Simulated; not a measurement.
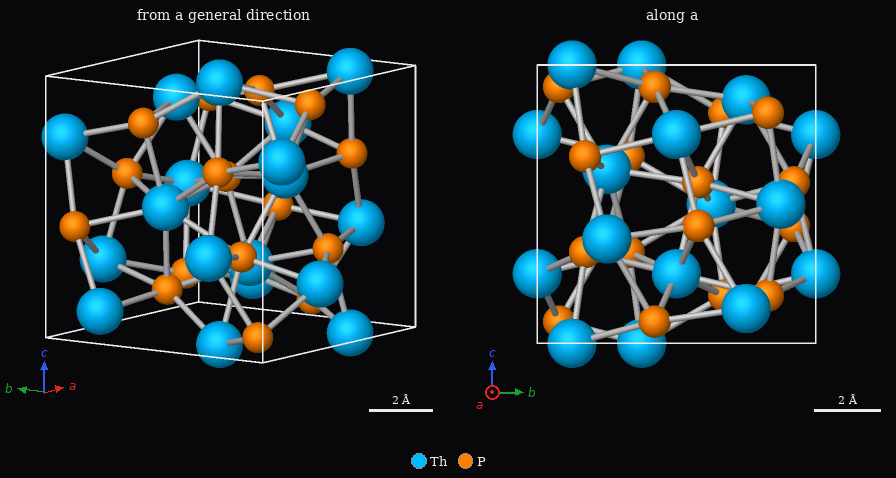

Crystal structure, ball-and-stick style, seen from a general direction and along the a axis. Thin lines show the conventional unit cell, with boundary atoms drawn in all their periodic places.

Bonding distances used: P–Th up to 3.66 Å (cut-off distances).

Determine the stoichiometry.

Th3P4. The cell holds 12 Th, 16 P, counting shared atoms by their share.

Lattice type?

Body-centred cubic.

In how many dimensions do the bonds extend?

The bonds build a three-dimensional framework.

Origin of the cell: a structure as deposited in the Crystallography Open Database. The cell was then strained or its atoms displaced on purpose. It went into a calculation with the program.

At this level of theory the cell isn't at rest (compressed, at 6 GPa), so its distances can differ from those at equilibrium, the more so the softer the solid.

Time and hardware: the run behind this (14 atoms in its input) took 39 s on one thread (processor not recorded). Command: `dft run input.yaml --threads 1 --pin off --max-ram 3072MiB --backend cpu --events-out ev --progress --plain --runs-dir out`. The program was a development build.
